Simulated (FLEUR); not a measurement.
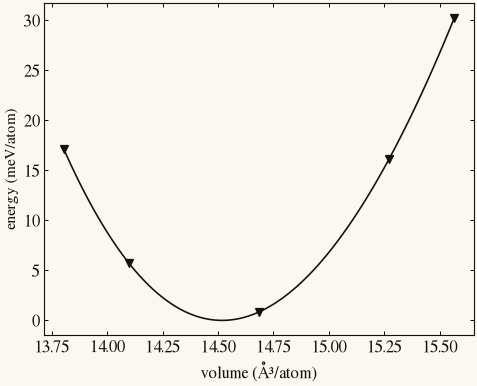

Plotted: energy against volume for TiSi, space group Amm2 (No. 38).

Starting cell:
```cif
data_structure
_symmetry_space_group_name_H-M 'P 1'
_symmetry_Int_Tables_number 1
_cell_length_a 3.7989
_cell_length_b 2.8003
_cell_length_c 2.8003
_cell_angle_alpha 80.359
_cell_angle_beta 90.000
_cell_angle_gamma 90.000
_cell_volume 29.37
loop_
_atom_site_label
_atom_site_type_symbol
_atom_site_fract_x
_atom_site_fract_y
_atom_site_fract_z
_atom_site_occupancy
Ti1 Ti 0.00000 0.04484 0.04484 1
Si1 Si 0.50000 0.55666 0.55666 1
```

Method: all-electron LAPW DFT, no spin polarisation; energies at scaled volumes of the given cell, shape and fractions fixed, counted from the fit's minimum, third-order Birch-Murnaghan fit (FLEUR MaX-R8.1 (later development tree)). Level: SCAN.

- k mesh: 7×10×10
- occupations: Fermi–Dirac
- smearing width: 0.05 eV
- potentials: all electron
- program settings: basis FLAPW, kmax 4.69 1/bohr

Give the fitted equation-of-state parameters.

Answer. A third-order Birch–Murnaghan fit gives V0 = 14.52 Å³/atom, B0 = 144 GPa and B′ = 4.0.

Limits of the calculation: shape and atomic fractions are frozen while scaling, which makes layered, chain and framework solids too stiff.

The computed values:

```csv
volume (Å³/atom),energy (meV/atom)
13.80,17.16
14.10,5.75
14.68,0.84
15.27,16.16
15.57,30.23
```
